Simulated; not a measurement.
**Molecular dynamics, with input and output: C$_{4}$H$_{6}$O$_{2}$ (part 1 of 2)**

- system: C$_{4}$H$_{6}$O$_{2}$
- method: UKS PBE-d3bj/6-31G*

The geometry comes from this level: PBE0-D4/def2-TZVP.

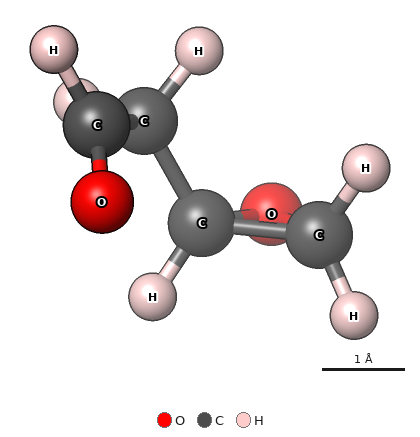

Figure 1. The structure as given in the input (ball-and-stick view, seen at a tilt).

Results in brief

- outcome: finished
- mean temperature over the second half: 140 K
- trajectory: 20 steps, 10 fs
- ensemble: nve
- temperature in the input: 300 K
- time step: 0.5 fs
- potential energy (last step): −8328.3397 eV
- mean-field energy (last step): −8328.1113 eV
- dispersion energy (last step): −0.2285 eV
- SCF solution under orbital rotations (last step): stable
- largest force (length of the vector) (last step): 2.480 eV/Å
- dipole moment (last step): 1.62 D
- hardware: 4 threads of Intel Xeon, 15 GiB of memory available, shared host
- wall time: 24 s (CPU time 88 s)
- peak memory: 0.5 GiB

So short a trajectory is not equilibrated.

Input file
```yaml
crystal:
  periodic: [false, false, false]
  atoms:
    - {symbol: O, position_ang: [-0.638464, -1.729524, -1.358228]}
    - {symbol: C, position_ang: [-1.328635, -1.094971, -0.608930]}
    - {symbol: C, position_ang: [-0.907530, 0.173580, 0.070052]}
    - {symbol: C, position_ang: [0.488107, 0.603745, -0.258145]}
    - {symbol: C, position_ang: [1.613097, 0.268675, 0.603589]}
    - {symbol: O, position_ang: [1.055264, 1.574226, 0.606737]}
    - {symbol: H, position_ang: [-2.362182, -1.428905, -0.371483]}
    - {symbol: H, position_ang: [-1.027292, 0.041197, 1.152322]}
    - {symbol: H, position_ang: [-1.632002, 0.951968, -0.205985]}
    - {symbol: H, position_ang: [0.692450, 0.766224, -1.313970]}
    - {symbol: H, position_ang: [1.437675, -0.313372, 1.505610]}
    - {symbol: H, position_ang: [2.609511, 0.187149, 0.178421]}
basis:
  gaussian: {orbitals: "6-31G*"}
magnetization: {spin_polarized: true, initial_magnetization: 0}
hamiltonian: {xc: {name: PBE}, dispersion: d3bj}
md: {timestep: 0.5 fs, n_steps: 20, ensemble: nve, temperature: 300, initial_velocities: maxwell_boltzmann, seed: 904}
```

Run as:
```bash
dft run in.yaml --threads 4 --pin off --events-out ev --progress --plain --max-ram 10444MiB
```

Output
```
Functional definition: PBE
  name "PBE"
  cite "Perdew, Burke & Ernzerhof, Phys. Rev. Lett. 77, 3865 (1996) doi:10.1103/PhysRevLett.77.3865"
  parent pbe
  parameter kappa = 0.804
  parameter beta = 0.06672455060314922
  exchange = pbe_x(kappa = kappa, mu = beta*pi^2/3)
  correlation = pbe_c(beta = beta)
1194 factors; their error is unknown
mean field evaluation 1: about -8320.4174 eV, gradient 4.3e1 eV
mean field evaluation 2: about -8303.6273 eV, gradient 7.7e1 eV
mean field evaluation 4: about -8328.3194 eV, gradient 4.1e0 eV
mean field evaluation 8: about -8328.3895 eV, gradient 2.3e-1 eV
mean field evaluation 16: about -8328.2943 eV, gradient 2.6e-4 eV
mean field -8328.29434845 eV, -306.0591721850 hartree, gradient 2.5e-5 eV, S^2 0.000000; 0 other end points of the search recorded, 0 dependent functions left out
the calculation of the forces begins
reference -8328.29436908 eV, -306.0591729430 hartree; 23, 23 occupied and 79, 79 virtual orbitals, 1194 factors
md step     0: t =     0.00 fs  T =   300.0 K  F+E_penalty+E_count = -8328.52541967 eV  E_kin = 0.387780 eV  conserved = -8328.13763967 eV  (32 SCF iters)
these checks for a lower state are left out or cut short: starts, cluster_reference, orbital_swaps, neighbouring_geometries, increment
1194 factors; their error is unknown
mean field -8328.28982773 eV, -306.0590060516 hartree, gradient 9.4e-6 eV, S^2 0.000000; 0 other end points of the search recorded, 0 dependent functions left out
[... from here on the field's lines of each further geometry are left out, up to the last ...]
md step     1: t =     0.50 fs  T =   296.6 K  F+E_penalty+E_count = -8328.52085257 eV  E_kin = 0.383354 eV  conserved = -8328.13749839 eV  (35 SCF iters)
md step     2: t =     1.00 fs  T =   282.5 K  F+E_penalty+E_count = -8328.50234223 eV  E_kin = 0.365186 eV  conserved = -8328.13715644 eV  (35 SCF iters)
md step     3: t =     1.50 fs  T =   261.7 K  F+E_penalty+E_count = -8328.47502914 eV  E_kin = 0.338276 eV  conserved = -8328.13675330 eV  (35 SCF iters)
md step     4: t =     2.00 fs  T =   238.8 K  F+E_penalty+E_count = -8328.44509167 eV  E_kin = 0.308671 eV  conserved = -8328.13642019 eV  (35 SCF iters)
md step     5: t =     2.50 fs  T =   217.8 K  F+E_penalty+E_count = -8328.41772558 eV  E_kin = 0.281495 eV  conserved = -8328.13623045 eV  (35 SCF iters)
md step     6: t =     3.00 fs  T =   201.0 K  F+E_penalty+E_count = -8328.39596757 eV  E_kin = 0.259779 eV  conserved = -8328.13618835 eV  (35 SCF iters)
md step     7: t =     3.50 fs  T =   189.0 K  F+E_penalty+E_count = -8328.38055504 eV  E_kin = 0.244302 eV  conserved = -8328.13625303 eV  (35 SCF iters)
md step     8: t =     4.00 fs  T =   181.1 K  F+E_penalty+E_count = -8328.37049917 eV  E_kin = 0.234125 eV  conserved = -8328.13637389 eV  (35 SCF iters)
md step     9: t =     4.50 fs  T =   175.9 K  F+E_penalty+E_count = -8328.36385821 eV  E_kin = 0.227344 eV  conserved = -8328.13651377 eV  (35 SCF iters)
md step    10: t =     5.00 fs  T =   171.5 K  F+E_penalty+E_count = -8328.35835033 eV  E_kin = 0.221699 eV  conserved = -8328.13665140 eV  (35 SCF iters)
md step    11: t =     5.50 fs  T =   166.3 K  F+E_penalty+E_count = -8328.35174976 eV  E_kin = 0.214981 eV  conserved = -8328.13676832 eV  (35 SCF iters)
md step    12: t =     6.00 fs  T =   158.9 K  F+E_penalty+E_count = -8328.34224248 eV  E_kin = 0.205408 eV  conserved = -8328.13683442 eV  (35 SCF iters)
md step    13: t =     6.50 fs  T =   148.6 K  F+E_penalty+E_count = -8328.32893744 eV  E_kin = 0.192132 eV  conserved = -8328.13680516 eV  (36 SCF iters)
md step    14: t =     7.00 fs  T =   136.1 K  F+E_penalty+E_count = -8328.31253514 eV  E_kin = 0.175892 eV  conserved = -8328.13664307 eV  (36 SCF iters)
md step    15: t =     7.50 fs  T =   123.4 K  F+E_penalty+E_count = -8328.29582409 eV  E_kin = 0.159467 eV  conserved = -8328.13635722 eV  (36 SCF iters)
md step    16: t =     8.00 fs  T =   114.0 K  F+E_penalty+E_count = -8328.28343440 eV  E_kin = 0.147400 eV  conserved = -8328.13603489 eV  (36 SCF iters)
md step    17: t =     8.50 fs  T =   111.9 K  F+E_penalty+E_count = -8328.28042559 eV  E_kin = 0.144599 eV  conserved = -8328.13582684 eV  (35 SCF iters)
md step    18: t =     9.00 fs  T =   119.2 K  F+E_penalty+E_count = -8328.28998306 eV  E_kin = 0.154113 eV  conserved = -8328.13586987 eV  (34 SCF iters)
md step    19: t =     9.50 fs  T =   135.5 K  F+E_penalty+E_count = -8328.31139383 eV  E_kin = 0.175205 eV  conserved = -8328.13618864 eV  (36 SCF iters)
the calculation of the forces begins
reference -8328.11125119 eV, -306.0524434847 hartree; 23, 23 occupied and 79, 79 virtual orbitals, 1194 factors
1194 factors; their error is unknown
mean field evaluation 192: about -8328.1108 eV, gradient 3.1e-1 eV
mean field -8328.11123034 eV, -306.0524427183 hartree, gradient 2.7e-5 eV, S^2 0.000000; 1 other end points of the search recorded, 0 dependent functions left out
the calculation of the forces begins
reference -8328.11125119 eV, -306.0524434847 hartree; 23, 23 occupied and 79, 79 virtual orbitals, 1194 factors
md step    20: t =    10.00 fs  T =   157.1 K  F+E_penalty+E_count = -8328.33972283 eV  E_kin = 0.203063 eV  conserved = -8328.13666026 eV  (33 SCF iters)
```

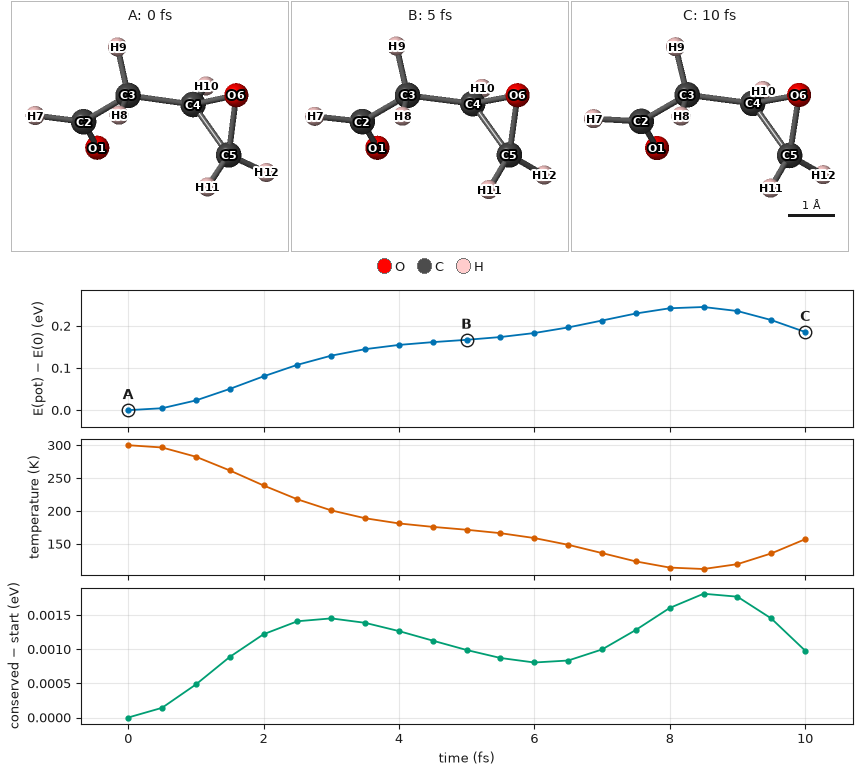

Figure 2. Frames of the molecular dynamics (ball-and-stick, seen at a tilt) above the curves, on which the letters mark them. The trajectory kept here has 21 frames over 10 fs. The temperature starts at 300 K, ranges from 112 to 300 K and averages 140 K over the second half. The potential energy ends 0.186 eV above its first value. The conserved quantity stays within 0.0018 eV. After an unweighted best fit of the last frame on the first, the root-mean-square displacement is 0.07 Å.

```
Total energy: -8328.33974368 eV, -306.0608404288 hartree
Atom 0 at    -0.634212    -1.753025    -1.392690 Å, force    -1.708424     0.831890     1.120902 eV/Å
Atom 1 at    -1.377154    -1.118999    -0.613595 Å, force     2.027161    -0.631872    -0.498266 eV/Å
Atom 2 at    -0.928255     0.168126     0.053431 Å, force    -0.064921     0.111169     0.812610 eV/Å
Atom 3 at     0.467764     0.616186    -0.268795 Å, force     0.921910    -0.494864     2.248687 eV/Å
Atom 4 at     1.633214     0.280594     0.639406 Å, force    -0.798234     0.303744    -1.503033 eV/Å
Atom 5 at     1.102046     1.617676     0.627927 Å, force    -0.351931    -0.651728    -0.968523 eV/Å
Atom 6 at    -2.377403    -1.470327    -0.235748 Å, force     0.042282    -0.205079    -0.484053 eV/Å
Atom 7 at    -0.978041     0.043492     1.162240 Å, force    -0.302096    -0.106585    -0.224886 eV/Å
Atom 8 at    -1.679324     0.941580    -0.172513 Å, force    -0.162925     0.259797    -0.068958 eV/Å
Atom 9 at     0.681351     0.636351    -1.310145 Å, force     0.499020     0.580949    -1.208009 eV/Å
Atom 10 at     1.506699    -0.289178     1.545824 Å, force    -0.302388    -0.316268     0.640672 eV/Å
Atom 11 at     2.582651     0.086742     0.119663 Å, force     0.200545     0.318848     0.132856 eV/Å
Dipole moment:    -0.265378    -0.051663     0.201439 e Å
```

Trajectory as extended XYZ (Å, eV, eV/Å), 21 frames, from step=0 to step=20
```
12
Properties=species:S:1:pos:R:3:forces:R:3 step=0 time_fs=0.0 energy=-8328.52542 temperature=300.0
O    -0.6385   -1.7295   -1.3582    1.1004  -0.9839  -1.1863
C    -1.3286   -1.0950   -0.6089   -0.7553   0.6207   0.7868
C    -0.9075    0.1736    0.0701   -0.0671   0.0203   0.0087
C     0.4881    0.6037   -0.2581   -0.3463  -0.1996  -0.4008
C     1.6131    0.2687    0.6036    0.3466  -0.3620   0.1765
O     1.0553    1.5742    0.6067    0.0228   1.0382   0.3931
H    -2.3622   -1.4289   -0.3715   -0.4369  -0.0854   0.1358
H    -1.0273    0.0412    1.1523   -0.0497  -0.0035   0.3734
H    -1.6320    0.9520   -0.2060   -0.2461   0.2815  -0.0493
H     0.6925    0.7662   -1.3140    0.0548   0.0320  -0.4267
H     1.4377   -0.3134    1.5056   -0.0283  -0.2684   0.3369
H     2.6095    0.1871    0.1784    0.4052  -0.0900  -0.1481
12
Properties=species:S:1:pos:R:3:forces:R:3 step=1 time_fs=0.5 energy=-8328.52085 temperature=296.6
O    -0.6388   -1.7294   -1.3585    1.1269  -1.1217  -1.3264
C    -1.3305   -1.0980   -0.6119   -0.7077   0.8748   1.0500
C    -0.9083    0.1723    0.0691   -0.0331   0.1255  -0.2270
C     0.4863    0.6052   -0.2571   -0.1973  -0.2026  -0.7884
C     1.6144    0.2711    0.6051    0.0740  -0.5756   0.4208
O     1.0578    1.5756    0.6081    0.0001   1.0186   0.2928
H    -2.3600   -1.4227   -0.3556   -0.5045  -0.1869   0.0661
H    -1.0166    0.0451    1.1452   -0.1331  -0.0667   0.6262
H    -1.6344    0.9518   -0.2059   -0.2175   0.2436  -0.0357
H     0.6889    0.7529   -1.3300    0.0200   0.0379   0.0426
H     1.4429   -0.3183    1.5139   -0.0125  -0.0924   0.1020
H     2.6022    0.1770    0.1759    0.5848  -0.0543  -0.2229
12
Properties=species:S:1:pos:R:3:forces:R:3 step=2 time_fs=1.0 energy=-8328.50234 temperature=282.5
O    -0.6391   -1.7293   -1.3590    1.1231  -1.2293  -1.4303
C    -1.3326   -1.1008   -0.6147   -0.6707   1.0818   1.2833
C    -0.9090    0.1711    0.0680   -0.0230   0.2417  -0.4254
C     0.4844    0.6066   -0.2561   -0.0489  -0.2171  -1.1337
C     1.6156    0.2734    0.6067   -0.1517  -0.7766   0.6317
O     1.0603    1.5770    0.6096   -0.0211   0.9865   0.1927
H    -2.3591   -1.4170   -0.3395   -0.5312  -0.2731  -0.0105
H    -1.0062    0.0489    1.1395   -0.2082  -0.1227   0.8335
H    -1.6374    0.9522   -0.2060   -0.1738   0.1892  -0.0153
H     0.6853    0.7396   -1.3459   -0.0073   0.0571   0.4754
H     1.4481   -0.3235    1.5224    0.0010   0.0803  -0.1256
H     2.5964    0.1666    0.1729    0.7117  -0.0179  -0.2758
12
Properties=species:S:1:pos:R:3:forces:R:3 step=3 time_fs=1.5 energy=-8328.47503 temperature=261.7
O    -0.6391   -1.7295   -1.3597    1.0863  -1.3022  -1.4933
C    -1.3347   -1.1035   -0.6172   -0.6431   1.2357   1.4822
C    -0.9098    0.1699    0.0669   -0.0345   0.3604  -0.5585
C     0.4825    0.6079   -0.2554    0.0942  -0.2441  -1.4102
C     1.6169    0.2756    0.6084   -0.3117  -0.9552   0.7838
O     1.0627    1.5787    0.6110   -0.0410   0.9424   0.0940
H    -2.3594   -1.4120   -0.3235   -0.5145  -0.3419  -0.0947
H    -0.9963    0.0523    1.1358   -0.2730  -0.1681   0.9690
H    -1.6407    0.9531   -0.2061   -0.1196   0.1233   0.0101
H     0.6817    0.7264   -1.3607   -0.0232   0.0901   0.8448
H     1.4533   -0.3285    1.5307    0.0093   0.2376  -0.3282
H     2.5922    0.1563    0.1692    0.7708   0.0221  -0.2990
12
Properties=species:S:1:pos:R:3:forces:R:3 step=4 time_fs=2.0 energy=-8328.44509 temperature=238.8
O    -0.6390   -1.7299   -1.3606    1.0150  -1.3375  -1.5127
C    -1.3370   -1.1059   -0.6194   -0.6202   1.3335   1.6423
C    -0.9106    0.1687    0.0656   -0.0636   0.4733  -0.6050
C     0.4806    0.6092   -0.2550    0.2294  -0.2821  -1.6044
C     1.6180    0.2776    0.6103   -0.3968  -1.1055   0.8614
O     1.0652    1.5804    0.6125   -0.0598   0.8867  -0.0025
H    -2.3610   -1.4077   -0.3076   -0.4573  -0.3930  -0.1861
H    -0.9871    0.0554    1.1345   -0.3267  -0.2010   1.0138
H    -1.6444    0.9542   -0.2061   -0.0600   0.0518   0.0385
H     0.6781    0.7135   -1.3734   -0.0264   0.1348   1.1366
H     1.4586   -0.3329    1.5381    0.0108   0.3710  -0.4937
H     2.5899    0.1460    0.1648    0.7557   0.0679  -0.2881
12
Properties=species:S:1:pos:R:3:forces:R:3 step=5 time_fs=2.5 energy=-8328.41773 temperature=217.8
O    -0.6387   -1.7305   -1.3617    0.9093  -1.3340  -1.4874
C    -1.3394   -1.1080   -0.6212   -0.5944   1.3755   1.7602
C    -0.9113    0.1677    0.0643   -0.1046   0.5738  -0.5559
C     0.4788    0.6104   -0.2549    0.3551  -0.3283  -1.7113
C     1.6191    0.2793    0.6123   -0.4091  -1.2237   0.8582
O     1.0677    1.5824    0.6140   -0.0778   0.8201  -0.0963
H    -2.3637   -1.4044   -0.2923   -0.3664  -0.4274  -0.2829
H    -0.9786    0.0579    1.1356   -0.3699  -0.2209   0.9610
H    -1.6482    0.9555   -0.2061   -0.0001  -0.0194   0.0676
H     0.6744    0.7009   -1.3835   -0.0168   0.1883   1.3450
H     1.4638   -0.3365    1.5444    0.0048   0.4749  -0.6148
H     2.5894    0.1358    0.1596    0.6699   0.1211  -0.2434
```
